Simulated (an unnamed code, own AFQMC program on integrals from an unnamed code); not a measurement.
# SnH4 (singlet): quantum Monte Carlo beside coupled cluster at distance Sn1–H5 = 4.510 Å, def2-SVP, part 2 of 2

unnamed code, Gaussian basis, and an in-house AFQMC program on its integrals; all values are calculated; def2-SVP, frozen cores. Earlier steps stand in the parts before.

## 12. UHF

File in.yaml:

```yaml
crystal:
  periodic: [false, false, false]
  atoms:
    - {symbol: Sn, position_ang: [-0.013371, 0.013356, 0.013186]}
    - {symbol: H, position_ang: [0.965406, 1.000521, 0.998314]}
    - {symbol: H, position_ang: [-1.002343, -0.966514, 0.995411]}
    - {symbol: H, position_ang: [-0.991765, 0.993571, -0.979236]}
    - {symbol: H, position_ang: [2.603431, -2.600587, -2.567463]}
basis:
  gaussian: {orbitals: def2-SVP}
magnetization: {spin_polarized: true, initial_magnetization: 0}
hamiltonian: {xc: hf}
output: {orbitals: {seedname: orbitals}}
```

Command:

```bash
> dft run in.yaml --threads 1 --pin off --events-out ev --progress --plain --max-ram 1382MiB
```

Log:

```text
Functional definition: HF
  name "HF"
  cite "Fock, Z. Phys. 61, 126 (1930) doi:10.1007/BF01340294"
  parent pbe
  exchange = exact_x
  correlation = 0
547 factors; integrals over basis functions are off by at most 4.5e-4 eV
mean field evaluation 1: about -5858.7879 eV, gradient 1.1e1 eV
mean field evaluation 2: about -5858.8067 eV, gradient 1.1e1 eV
mean field evaluation 4: about -5861.3808 eV, gradient 3.1e0 eV
mean field evaluation 8: about -5861.5429 eV, gradient 6.1e-4 eV
mean field evaluation 16: about -5865.0879 eV, gradient 8.4e-2 eV
mean field evaluation 32: about -5865.0852 eV, gradient 2.5e-4 eV
mean field -5865.08523872 eV, -215.5379070254 hartree, gradient 1.3e-5 eV, S^2 0.999055; 2 other end points of the search recorded, 0 dependent functions left out
reference -5865.08523872 eV, -215.5379070254 hartree; 13, 13 occupied and 33, 33 virtual orbitals, 547 factors
Total energy: -5865.08523872 eV, -215.5379070254 hartree
```

It took 0.42 s on 1 thread of Intel Xeon 6975P-C (Granite Rapids), shared host.

From the report: ⟨S²⟩ of the determinant 0.999 (pure singlet: 0.00). The determinant of HF (⟨S²⟩ 1.00) is far from a pure spin state, so its energy mixes those of several spin states; that is harmless only where they are near-degenerate.

## 13. CCSD(T) on UHF

Changes to in.yaml since step 12:

```diff
@@ -11,3 +11,2 @@
 magnetization: {spin_polarized: true, initial_magnetization: 0}
-hamiltonian: {xc: hf}
-output: {orbitals: {seedname: orbitals}}
+correlation: {method: ccsd_t, electrons: outside_noble_gas, hamiltonian_folder: ham}
```

Same command.

Log (excerpt; [...] marks lines left out):

```text
Functional definition: HF
  name "HF"
  cite "Fock, Z. Phys. 61, 126 (1930) doi:10.1007/BF01340294"
  parent pbe
[...]
547 factors; integrals over basis functions are off by at most 4.5e-4 eV
[...]
mean field -5865.08523872 eV, -215.5379070254 hartree, gradient 4.6e-6 eV, S^2 0.999055; 5 other end points of the search recorded, 0 dependent functions left out
determinant -5865.08523872 eV, -215.5379070254 hartree, with singles and doubles -5867.98348489 eV, -215.6444156076 hartree
determinant -5861.54287872 eV, -215.4077276965 hartree, with singles and doubles -5867.05564535 eV, -215.6103181335 hartree
9 core orbitals not correlated: weight in the atoms' cores, before any rotation towards them, 0.998 or more for the frozen orbitals, at most 0.001 for the correlated occupied ones
reference -5865.08523872 eV, -215.5379070254 hartree; 4, 4 occupied and 33, 33 virtual orbitals, 547 factors
second order -2.23041510 eV of doubles, -0.00000000 eV of singles
cycle   1  -2.88835236 eV  change   -8.5e-2 eV  update   1.4e-2
[...]
cycle  12  -2.89603281 eV  change   -6.5e-7 eV  update   6.5e-6
perturbative correction -0.05123109 eV, -0.0018827078 hartree
Total energy: -5868.03250262 eV, -215.6462169761 hartree
```

Run time: 1.4 s. Hardware: 1 thread of Intel Xeon 6975P-C (Granite Rapids), shared host.

From the report: ⟨S²⟩ of the determinant 0.999 (pure singlet: 0.00); correlation -2.9473 eV; T1 0.011; largest double amplitude 0.04. The determinant of CCSD(T) (⟨S²⟩ 1.00) is far from a pure spin state, so its energy mixes those of several spin states; high orders of coupled cluster remove much of that, low ones don't.

This run also writes the integrals to the folder ham.

## 14. CCSDT(Q) on UHF

Changes to in.yaml since step 13:

```diff
@@ -11,2 +11,2 @@
 magnetization: {spin_polarized: true, initial_magnetization: 0}
-correlation: {method: ccsd_t, electrons: outside_noble_gas, hamiltonian_folder: ham}
+correlation: {method: ccsdt_q, electrons: outside_noble_gas}
```

Launched as before.

Log (excerpt; [...] marks lines left out):

```text
Functional definition: HF
  name "HF"
  cite "Fock, Z. Phys. 61, 126 (1930) doi:10.1007/BF01340294"
  parent pbe
[...]
945 factors; integrals over basis functions are off by at most 2.2e-7 eV
[...]
mean field -5865.08532145 eV, -215.5379100656 hartree, gradient 5.7e-6 eV, S^2 0.999055; 5 other end points of the search recorded, 0 dependent functions left out
determinant -5865.08532145 eV, -215.5379100656 hartree, with singles and doubles -5867.98357430 eV, -215.6444188936 hartree
determinant -5861.54295826 eV, -215.4077306194 hartree, with singles and doubles -5867.05572908 eV, -215.6103212103 hartree
9 core orbitals not correlated: weight in the atoms' cores, before any rotation towards them, 0.998 or more for the frozen orbitals, at most 0.001 for the correlated occupied ones
reference -5865.08532145 eV, -215.5379100656 hartree; 4, 4 occupied and 33, 33 virtual orbitals, 945 factors
second order -2.23042873 eV of doubles, -0.00000000 eV of singles
cycle   1  -2.69875400 eV  change   -4.7e-1 eV  update   5.7e-2
[...]
cycle   8  -2.96522777 eV  change    2.1e-7 eV  update   3.0e-7
perturbative correction -0.00161945 eV, -0.0000595137 hartree
Total energy: -5868.05216867 eV, -215.6469396900 hartree
```

Wall time 22 s (1 thread of Intel Xeon 6975P-C (Granite Rapids), shared host); peak memory 0.35 GiB.

From the report: ⟨S²⟩ of the determinant 0.999 (pure singlet: 0.00); correlation -2.9668 eV; T1 0.012; largest double amplitude 0.17. The determinant of CCSDT(Q) (⟨S²⟩ 1.00) is far from a pure spin state, so its energy mixes those of several spin states; high orders of coupled cluster remove much of that, low ones don't.

## 15. Phaseless AFQMC, single-determinant trial on UHF

It reads the integrals that the CCSD(T) run on this determinant wrote.

Command:

```bash
> afqmc ham --method phaseless --trial hf --walkers 120 --populations 1 --least-time 40 --time-step 0.005 --steps-per-block 20 --equilibration-blocks 160 --max-blocks 600 --target-error 0.00204 --factor-cut 1e-05 --start spin_pure --seed 2529 --taylor-order 6
```

Log:

```text
orbitals 37  electrons 4 4  factors 286 of 547
reference energy -215.53790703 Eh
CCSD correlation -0.10642727 Eh in 15 cycles, weight of the determinant in the CISD state 0.9294
energy of the start -215.538400 Eh
 block  time / (1/Eh)  mean weight  energy / Eh
     1     0.100  0.9995  -215.556665
     2     0.200  1.0006  -215.571731
     3     0.300  1.0002  -215.582073
     4     0.400  1.0002  -215.590525
     5     0.500  1.0007  -215.597383
     6     0.600  1.0010  -215.603454
     7     0.700  0.9997  -215.608356
     8     0.800  0.9994  -215.612511
     9     0.900  1.0005  -215.618879
    10     1.000  0.9995  -215.616543
    15     1.500  0.9990  -215.633965
    29     2.900  1.0000  -215.647678
    43     4.300  1.0006  -215.642800
    57     5.700  1.0003  -215.642934
    71     7.100  1.0006  -215.644140
    85     8.500  0.9995  -215.644409
    99     9.900  1.0005  -215.644464
   113    11.300  1.0007  -215.658376
   127    12.700  0.9989  -215.643420
   141    14.100  1.0003  -215.649884
   155    15.500  0.9999  -215.638123
   169    16.900  0.9998  -215.648151
   183    18.300  0.9993  -215.652711
   197    19.700  1.0008  -215.663126
   211    21.100  1.0000  -215.646690
   225    22.500  0.9995  -215.641813
   239    23.900  0.9985  -215.645940
   253    25.300  1.0008  -215.638108
   267    26.700  1.0001  -215.639668
   281    28.100  0.9998  -215.643578
   295    29.500  0.9998  -215.642391
   309    30.900  0.9980  -215.646132
   323    32.300  1.0012  -215.645992
   337    33.700  1.0003  -215.648588
   351    35.100  1.0012  -215.645565
   365    36.500  0.9993  -215.645934
   379    37.900  0.9989  -215.642833
   393    39.300  1.0011  -215.650137
   407    40.700  0.9992  -215.639309
   421    42.100  1.0006  -215.651914
   435    43.500  1.0005  -215.651842
   449    44.900  0.9999  -215.648764
   463    46.300  1.0003  -215.653080
   477    47.700  1.0000  -215.653773
   491    49.100  0.9991  -215.645332
   505    50.500  0.9997  -215.648438
   519    51.900  1.0003  -215.643542
   533    53.300  1.0004  -215.653684
   547    54.700  1.0000  -215.652429
blocks merged  error / Eh  count
     1  0.000312  400
     2  0.000418  200
     4  0.000554  100
     8  0.000719  50
    16  0.000892  25
    32  0.000898  12
energy -215.646787 +/- 0.000892 Eh
```

Energy -5868.0480 ± 0.0243 eV. Caveats: constraint bias not in the error.

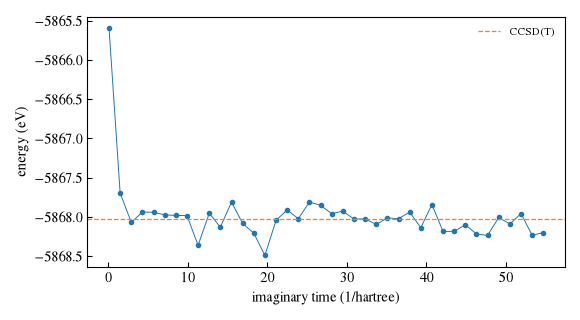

Block energies along the walk.

## 16. All levels side by side

On the RHF determinant, counted from CCSDT(Q) (a yardstick, not exact):

```tsv
level	energy (eV)	from CCSDT(Q) (kcal/mol)	statistical error (kcal/mol)
HF	-5861.5429	+150.38	
MP2	-5865.7272	+53.88	
CCSD	-5867.6911	+8.60	
CCSD(T)	-5868.2223	-3.65	
CCSDT(Q)	-5868.0638	0.00	
Phaseless AFQMC, CISD trial, step 0.005, 60 walkers	-5867.9079	+3.60	0.54
Phaseless AFQMC, single-determinant trial, step 0.005, 120 walkers	-5866.5175	+35.66	2.01
```

On the UHF determinant, counted from CCSDT(Q) (a yardstick, not exact):

```tsv
level	energy (eV)	from CCSDT(Q) (kcal/mol)	statistical error (kcal/mol)
HF	-5865.0852	+68.42	
MP2	-5867.3157	+16.98	
CCSD	-5867.9813	+1.63	
CCSD(T)	-5868.0325	+0.45	
CCSDT(Q)	-5868.0522	0.00	
Phaseless AFQMC, single-determinant trial, step 0.005, 120 walkers	-5868.0480	+0.10	0.56
```

The functionals' totals stand on their own zeros and serve differences with other points: PBE -5891.663 eV; r2SCAN -5894.215 eV; PBE0 -5892.147 eV; B3LYP -5894.258 eV; wB97M-V -5890.093 eV; B2PLYP -5884.057 eV.

## 17. What came out

This closing draws on all 2 parts.

| quantity | value |
| --- | --- |
| CCSD(T) on RHF from CCSDT(Q) | -3.65 kcal/mol |
| Phaseless AFQMC, CISD trial on RHF from CCSDT(Q) | +3.60 ± 0.54 kcal/mol |
| Phaseless AFQMC, single-determinant trial on RHF from CCSDT(Q) | +35.66 ± 2.01 kcal/mol |
| CCSD(T) on UHF from CCSDT(Q) | +0.45 kcal/mol |
| Phaseless AFQMC, single-determinant trial on UHF from CCSDT(Q) | +0.10 ± 0.56 kcal/mol |

In words: On RHF the phaseless walk with the CISD trial lies +3.60 kcal/mol from CCSDT(Q), 7 times its error bar. A single-determinant trial moves the result by +32.06 kcal/mol. Error bars are statistical and leave out the constraint, the time step and what remains of the start. Sn carries a core potential, and spin-orbit coupling is left out.
